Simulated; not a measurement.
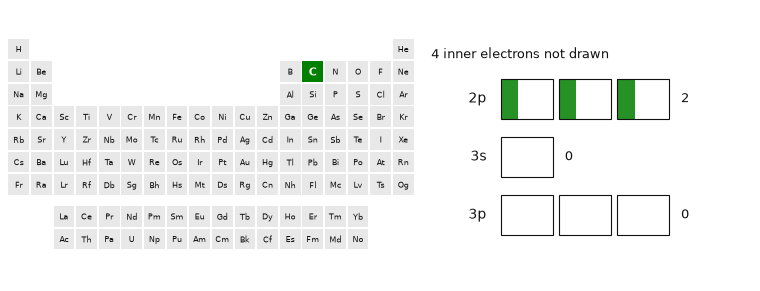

**Figure 1.** Left, the place of carbon in the periodic table; right, the outer shells as the input fills them: a box for each of the 2l + 1 orbitals, shaded by the share of the shell that is filled, with the electron count at the right.

## Atomic calculation for C

System: the neutral carbon atom in the configuration [He] 2s2 2p2 (high spin).
Method: scalar-relativistic Kohn-Sham, r2SCAN, spin-polarised, spherical densities, finite nucleus (the in-house radial solver).

## Summary

```
                       quantity                                                                 value
                        outcome                                                             converged
                   total energy                                                    −37.833984 hartree
                 kinetic energy                                                     37.741898 hartree
        electron–nucleus energy                                                    −88.203994 hartree
                 Hartree energy                                                     17.797678 hartree
    exchange–correlation energy                                                     −5.169566 hartree
radius at density 0.001 e/bohr³                                                             3.63 bohr
                 SCF iterations                                                                    17
                       hardware  1 thread of Arm Neoverse N1, 45 GiB of memory available, shared host
```

## Input
```
Z 6
configuration [He] 2s2 2p2 3s0 3p0
relativity scalar-relativistic
functional r2scan,r2scan
spin polarised
nucleus finite rms 2.4702 fm
c 137.035999084
```

Energies in input and log are in hartree, lengths in bohr (the nuclear radius in fm).

Launched within a batch (the task file carries these settings):
```bash
python <driver script> task.json out
```

## Output
```
1s      1   1.0000         -10.18551737
2s      1   1.0000          -0.57710153
2p      1   2.0000          -0.23454967
3s      1   0.0000           0.00014498
3p      1   0.0000           0.00090680
1s      2   1.0000         -10.14904456
2s      2   1.0000          -0.43906124
2p      2   0.0000          -0.10917004
3s      2   0.0000           0.00051643
3p      2   0.0000           0.00092014
Etot -37.83398391473631
Ekin 37.74189847364763
Encl -88.2039942732483
Eh 17.797677597907107
Exc -5.169565713042747
err 8.094994329914999e-07
it 17
```

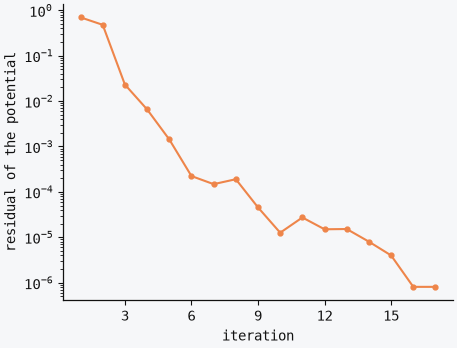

**Figure 2.** Convergence: residual of the potential against the iteration. The residual comes down, with one marked jump up, by a factor of about 2, at step 11. It goes from 0.70 to 8.1×10⁻⁷ in 17 steps.

## Orbitals

| orbital | occupation | energy (eV) | ⟨r⟩ (bohr) | outer maximum (bohr) |
| --- | --- | --- | --- | --- |
| 1s up | 1 | −277.162 | 0.2704 | 0.174 |
| 1s down | 1 | −276.170 | 0.2692 | 0.174 |
| 2s up | 1 | −15.704 | 1.551 | 1.20 |
| 2s down | 1 | −11.947 | 1.625 | 1.24 |
| 2p up | 2 | −6.382 | 1.727 | 1.20 |
| 2p down | 0 | −2.971 | 1.894 | 1.29 |

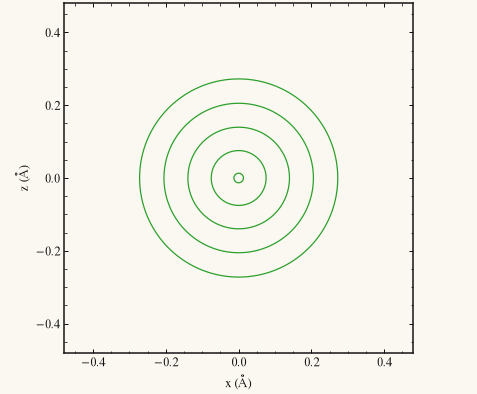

**Figure 3.** The 1s orbital of down spin. The radial function comes from the spherical calculation and is multiplied by a real spherical harmonic; the overall sign is chosen so that the largest lobe of P(r) is positive; at the scalar-relativistic level it is the large component. In the xz plane through the nucleus, contours of ψ are drawn, solid for positive and dashed for negative values, each about twice the one before. (1 bohr = 0.529 Å.) It has no angular node and no radial node. The maximum of P² lies at 0.174 bohr, ⟨r⟩ = 0.269 bohr, 90 % of the charge lies within 0.482 bohr, and the eigenvalue is −276.2 eV, with 1 electron in the shell for this spin.

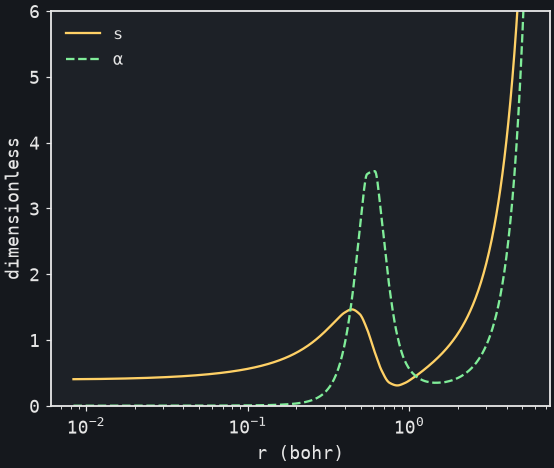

**Figure 4.** The reduced density gradient s and the kinetic indicator α = (τ − τW)/τunif, the ingredients of GGAs and meta-GGAs. s starts near 0.40 at the inner end, has a maximum between the shells at r = 0.44 bohr (1.47), and grows in the tail, to 8.9 at 5.4 bohr (off the top of the plot). α peaks at r = 0.61 bohr (3.6), where shells overlap, and is small where one s orbital dominates. In the tail α rises again, to 7.6 at the end, as it does where the highest occupied level has l > 0.

The run behind this took 0.16 s (wall time) on one thread of Arm Neoverse N1. The machine was shared with other jobs, which can slow a run.
